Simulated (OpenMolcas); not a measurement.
# Run report: C$_{2}$H$_{3}$ClSi, energy and gradient calculation (part 1 of 4)

The run: energy and gradient calculation of C$_{2}$H$_{3}$ClSi, SMILES ClC1=C[SiH2]1. Method and program: PBE/def2-SVP, RKS (OpenMolcas 26.06).

The geometry comes from this level: PBE0-D4/def2-TZVP.

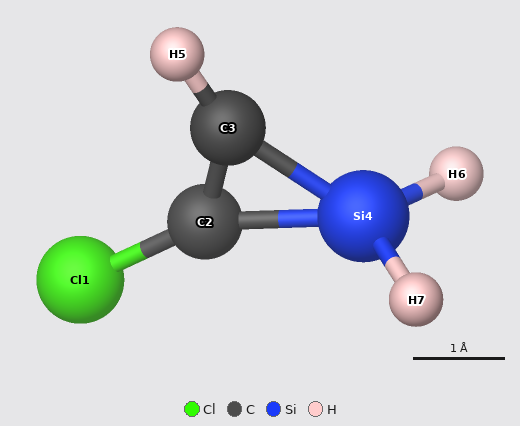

Fig. 1: The structure (ball-and-stick view, seen at a tilt; atoms are numbered from 1 in the order of the input). Bond lengths as drawn: C–C 1.33 Å, C–Cl 1.70 Å, C–H 1.08 Å, C–Si 1.80 to 1.82 Å and H–Si 1.48 Å.

### The input
```
* C2H3ClSi Kohn-Sham DFT

&GATEWAY
  BasLib
  $CurrDir
  BasisSet
  Cl.def2-SVP....
  Cl1 -1.169200 -2.293300 0.411500 angstrom
  End of Basis
  BasisSet
  C.def2-SVP....
  C2 -0.358000 -0.819900 0.163200 angstrom
  C3 0.836800 -0.330000 0.466700 angstrom
  End of Basis
  BasisSet
  Si.def2-SVP....
  Si4 -0.185900 0.871600 -0.438900 angstrom
  End of Basis
  BasisSet
  H.def2-SVP....
  H5 1.727500 -0.673800 0.975600 angstrom
  H6 -0.837800 2.011300 0.248800 angstrom
  H7 0.047800 1.166200 -1.872600 angstrom
  End of Basis

&SEWARD
  GridInput
  Grid=UltraFine
  End of Grid

&SCF
  KSDFT
  PBE
  Thresholds
  1e-10 1e-07 1e-07 1e-05
  PrOrbitals
  1

&ALASKA
```

Launch command:
```bash
export MOLCAS_MEM=1860
pymolcas mol.input > mol.log
```

### Output
```
--- Start Module: gateway ---

                                              &GATEWAY

                       available to each process: 1.9 GB of memory, 1 thread

 Basis Set     1 Label: CL.DEF2-SVP....
 Basis set is read from library:.
 basistype.tbl is not found

 Basis Set     2 Label: C.DEF2-SVP....
 Basis set is read from library:.
 basistype.tbl is not found

 Basis Set     3 Label: SI.DEF2-SVP....
 Basis set is read from library:.
 basistype.tbl is not found

 Basis Set     4 Label: H.DEF2-SVP....
 Basis set is read from library:.
 basistype.tbl is not found

++    Symmetry information:
      ---------------------

                    Character Table for C1

                             E
                    a        1  x, y, xy, Rz, z, xz, Ry, yz, Rx, I
--

++    Basis set information:
      ----------------------

      Basis set label: CL.DEF2-SVP.........

      Electronic valence basis set:
      ------------------
      Associated Effective Charge  17.000000 au
      Associated Actual Charge     17.000000 au
      Nuclear Model: Point charge

      Shell  nPrim  nBasis  Cartesian Spherical Contaminant
         s      10       4        X
         p       7       3        X
         d       1       1                 X

      Basis set label: C.DEF2-SVP.........

      Electronic valence basis set:
      ------------------
      Associated Effective Charge   6.000000 au
      Associated Actual Charge      6.000000 au
      Nuclear Model: Point charge

      Shell  nPrim  nBasis  Cartesian Spherical Contaminant
         s       7       3        X
         p       4       2        X
         d       1       1                 X

      Basis set label: SI.DEF2-SVP.........

      Electronic valence basis set:
      ------------------
      Associated Effective Charge  14.000000 au
      Associated Actual Charge     14.000000 au
      Nuclear Model: Point charge

      Shell  nPrim  nBasis  Cartesian Spherical Contaminant
         s      10       4        X
         p       7       3        X
         d       1       1                 X

      Basis set label: H.DEF2-SVP.........

      Electronic valence basis set:
      ------------------
      Associated Effective Charge   1.000000 au
      Associated Actual Charge      1.000000 au
      Nuclear Model: Point charge

      Shell  nPrim  nBasis  Cartesian Spherical Contaminant
         s       4       2        X
         p       1       1        X
--

++    Molecular structure info:
      -------------------------

                    ************************************************
                    **** Cartesian Coordinates / bohr, angstrom ****
                    ************************************************

     Center  Label                x              y              z                     x              y              z
        1      CL1             -2.209468      -4.333709       0.777622             -1.169200      -2.293300       0.411500
        2      C2              -0.676522      -1.549386       0.308403             -0.358000      -0.819900       0.163200
        3      C3               1.581323      -0.623610       0.881935              0.836800      -0.330000       0.466700
        4      SI4             -0.351300       1.647085      -0.829401             -0.185900       0.871600      -0.438900
        5      H5               3.264502      -1.273297       1.843617              1.727500      -0.673800       0.975600
        6      H6              -1.583213       3.800806       0.470164             -0.837800       2.011300       0.248800
        7      H7               0.090329       2.203799      -3.538701              0.047800       1.166200      -1.872600

                    ***************************************
                    *    InterNuclear Distances / bohr    *
                    ***************************************

               1 CL1           2 C2            3 C3            4 SI4           5 H5            6 H6
    1 CL1      0.000000
    2 C2       3.212871        0.000000
    3 C3       5.305263        2.506764        0.000000
    4 SI4      6.465695        3.408489        3.437987        0.000000
    5 H5       6.361353        4.238487        2.044509        5.361687        0.000000
    6 H6       8.164378        5.428887        5.455208        2.800891        7.150751        0.000000
    7 H7       8.164479        5.429058        5.455211        2.800942        7.150868        4.628409

               7 H7
    7 H7       0.000000

                    *******************************************
                    *    InterNuclear Distances / angstrom    *
                    *******************************************

               1 CL1           2 C2            3 C3            4 SI4           5 H5            6 H6
    1 CL1      0.000000
    2 C2       1.700178        0.000000
    3 C3       2.807424        1.326522        0.000000
    4 SI4      3.421498        1.803695        1.819305        0.000000
    5 H5       3.366283        2.242911        1.081908        2.837282        0.000000
    6 H6       4.320403        2.872843        2.886772        1.482168        3.784014        0.000000
    7 H7       4.320456        2.872934        2.886773        1.482195        3.784077        2.449249

               7 H7
    7 H7       0.000000

                    **************************************
                    *    Valence Bond Angles / degree    *
                    **************************************
                          Atom centers                 Phi
                      2 C2       3 C3       5 H5       137.04
                      6 H6       4 SI4      7 H7       111.43
--

            Nuclear Potential Energy            179.92231859 au

--- Stop Module: gateway /rc=_RC_ALL_IS_WELL_ ---

--- Start Module: seward ---

                                              &SEWARD

                       available to each process: 1.9 GB of memory, 1 thread

               SEWARD will generate:
                  Multipole Moment integrals up to order  2
                  Kinetic Energy integrals
                  Nuclear Attraction integrals (point charge)
                  One-Electron Hamiltonian integrals
                  Velocity integrals
                  Orbital angular momentum around ( -0.8275  -1.4091   0.1894 )
                  Velocity quadrupole around ( -0.8275  -1.4091   0.1894 )
                  Two-Electron Repulsion integrals

                   Integrals are discarded if absolute value <: 1.00E-14
                   Integral cutoff threshold is set to       <: 1.00E-16

            Nuclear Potential Energy            179.92231859 au

      Basis set specifications :
      Symmetry species         a
      Basis functions           79

--- Stop Module: seward /rc=_RC_ALL_IS_WELL_ ---
--- Module seward spent 2 seconds ---

--- Start Module: scf ---

                                                &SCF

                       available to each process: 1.9 GB of memory, 1 thread

 ###############################################################################
 ###     Minimized-density-differences option turned off!                    ###
 ###############################################################################
++    Input section:
      --------------

      Header of the integral files:

      Cartesian coordinates in angstrom:
      -----------------------------------------------------
      No.  Label        X            Y            Z
      -----------------------------------------------------
       1   CL1       -1.16920000  -2.29330000   0.41150000
       2   C2        -0.35800000  -0.81990000   0.16320000
       3   C3         0.83680000  -0.33000000   0.46670000
       4   SI4       -0.18590000   0.87160000  -0.43890000
       5   H5         1.72750000  -0.67380000   0.97560000
       6   H6        -0.83780000   2.01130000   0.24880000
       7   H7         0.04780000   1.16620000  -1.87260000
      -----------------------------------------------------
      Nuclear repulsion energy =  179.92231859
--

++    Orbital specifications:
      -----------------------

      Symmetry species               1
                                     a
      Frozen orbitals                0
      Occupied orbitals             23
      Secondary orbitals            56
      Deleted orbitals               0
      Total number of orbitals      79
      Number of basis functions     79
--

      Molecular charge                           0.000

      Numerical integration parameters
      --------------------------------
      Radial quadrature type:                         MHL
      Size of radial grid:                            99
      Lebedev angular grid:                           41
      Angular grid pruned with the crowding factor:  1.00E+10
                                 and fading factor:  1.00E+01
      Screening threshold for integral computation:   1.00E-11
      Radial quadrature accuracy:                     1.00E-25
      Maximum batch size:                             128
      AO values are stored on disk
      The same grid will be used for all iterations.

      DFT functional specifications
      -----------------------------
      Using Libxc version: 6.2.2
      Please cite the following reference:
      S. Lehtola, C. Steigemann, M. J.T. Oliveira, and M. A.L. Marques.,  SoftwareX 7, 1–5 (2018) doi:10.1016/j.softx.2017.11.002

      * Perdew, Burke & Ernzerhof
        - J. P. Perdew, K. Burke, and M. Ernzerhof.,  Phys. Rev. Lett. 77, 3865 (1996) doi:10.1103/PhysRevLett.77.3865
        - J. P. Perdew, K. Burke, and M. Ernzerhof.,  Phys. Rev. Lett. 78, 1396 (1997) doi:10.1103/PhysRevLett.78.1396
      * Perdew, Burke & Ernzerhof
        - J. P. Perdew, K. Burke, and M. Ernzerhof.,  Phys. Rev. Lett. 77, 3865 (1996) doi:10.1103/PhysRevLett.77.3865
        - J. P. Perdew, K. Burke, and M. Ernzerhof.,  Phys. Rev. Lett. 78, 1396 (1997) doi:10.1103/PhysRevLett.78.1396

++    Optimization specifications:
      ----------------------------

      SCF Algorithm: Conventional
      D(i)-D(i-1) density differences are used
      Number of density matrices in core                 5
      Maximum number of NDDO SCF iterations            400
      Maximum number of HF SCF iterations              400
      Threshold for SCF energy change             1.00E-10
      Threshold for density matrix                1.00E-07
      Threshold for Fock matrix                   1.00E-07
      Threshold for linear dependence             1.00E-09
      Threshold at which DIIS is turned on        1.50E-01
      Maximum depth in the DIIS procedure                5
      Maximum depth in the BFGS Hessian update          30
      Threshold at which QNR/C2DIIS is turned on  7.50E-02
      Threshold for Norm(delta) (QNR/C2DIIS)      1.00E-05
      All orbitals punched on: SCFORB
--

      Input vectors read from INPORB
      Orbital file label: *Guess orbitals

++ Convergence information
                                   PBE        iterations: Energy and convergence statistics

Iter     Tot. PBE        One-elec.       Two-elec.     Energy      Max Dij or  Max Fij      DNorm      TNorm      AccCon     Time
         Energy          Energy          Energy        Change      Delta Norm                                                in Sec.
   1  -826.550167948 -1551.860129665   545.387643130   0.00E+00    3.57E-01*   1.08E-01*    9.28E+00   1.86E+02   None         2.
   2  -826.541918977 -1565.672386731   559.208149167   8.25E-03*   2.49E-01*   7.13E-02*    3.32E+00   1.88E+02   EDIIS        1.
   3  -826.783675351 -1557.531676352   550.825682414  -2.42E-01*   3.45E-01*   5.24E-02*    1.35E+00   1.87E+02   EDIIS        1.
   4  -826.767159156 -1558.778389536   552.088911792   1.65E-02*   1.35E-01*   3.47E-02*    1.26E+00   1.87E+02   EDIIS        1.
   5  -826.878787497 -1558.973532714   552.172426630  -1.12E-01*   1.69E-01*   2.88E-02*    7.67E-01   1.87E+02   c2DIIS       2.
   6  -826.845764783 -1557.911705099   551.143621729   3.30E-02*   3.03E-02*   1.94E-02*    1.25E+00   1.87E+02   c2DIIS       2.
   7  -826.894891834 -1558.600931563   551.783721142  -4.91E-02*   5.39E-02*   5.03E-03*    1.57E-01   1.87E+02   QNRc2DIIS    2.
   8  -826.892876520 -1558.474553216   551.659358109   2.02E-03*   3.66E-02*   1.20E-02*    2.36E-01   1.87E+02   QNRc2DIIS    2.
   9  -826.895519427 -1558.561858589   551.744020575  -2.64E-03*   6.68E-03*   2.96E-03*    1.54E-01   1.87E+02   QNRc2DIIS    2.
  10  -826.895603659 -1558.591608368   551.773686121  -8.42E-05*   8.94E-04*   3.01E-04*    3.09E-02   1.87E+02   QNRc2DIIS    1.
  11  -826.895605444 -1558.576272480   551.758348448  -1.79E-06*   2.46E-04*   5.85E-05*    4.95E-03   1.87E+02   QNRc2DIIS    1.
  12  -826.895605550 -1558.573408797   551.755484660  -1.06E-07*   1.01E-04*   1.74E-05*    1.42E-03   1.87E+02   QNRc2DIIS    1.
  13  -826.895605560 -1558.574501497   551.756577350  -9.70E-09*   2.19E-05*   5.32E-06*    6.51E-04   1.87E+02   QNRc2DIIS    1.
  14  -826.895605560 -1558.574045433   551.756121285  -7.71E-10*   5.51E-06    1.21E-06*    1.32E-04   1.87E+02   QNRc2DIIS    1.
  15  -826.895605561 -1558.574070414   551.756146267  -5.74E-11    7.68E-07    2.06E-07*    3.11E-05   1.87E+02   QNRc2DIIS    1.
  16  -826.895605561 -1558.574082135   551.756157987   1.48E-12*   2.51E-07    9.03E-08     4.31E-06   1.87E+02   QNRc2DIIS    1.
  17  -826.895605561 -1558.574078618   551.756154471  -9.09E-13    1.95E-08    3.76E-09     1.34E-06   1.87E+02   QNRc2DIIS    1.

       Convergence after  17 Iterations
--

 *****************************************************************************************************************************
 *                                             SCF/KS-DFT Program, Final results                                             *
 *                                                       Final Results                                                       *
 *****************************************************************************************************************************

::    Total KS-DFT energy                            -826.8956055605
      One-electron energy                           -1558.5740786183
      Two-electron energy                             551.7561544708
      Nuclear repulsion energy                        179.9223185871
      Kinetic energy (interpolated)                   824.4534773775
      Virial theorem                                    1.0029621176
      Total spin, S(S+1)                                0.0000000000
      Total spin, S                                     0.0000000000
      Max non-diagonal density matrix element           0.0000000128
      Max non-diagonal Fock matrix element              0.0000000012

      All orbitals with orbital energies smaller than  E(LUMO)+0.5 are printed

++    Molecular orbitals:
      -------------------

      Title: RKS-DFT orbitals

      Molecular orbitals for symmetry species 1: a

          Orbital            1         2         3         4         5         6         7         8         9        10
          Energy         -100.6512  -65.4166   -9.9519   -9.9131   -9.1873   -7.0186   -7.0076   -7.0060   -5.0710   -3.4859
          Occ. No.          2.0000    2.0000    2.0000    2.0000    2.0000    2.0000    2.0000    2.0000    2.0000    2.0000
```

Time and hardware: the OpenMolcas run behind this (7 atoms in its input) took 40 s of wall time on one thread of AMD EPYC 7R43 (Zen 3). The host was shared with other jobs.
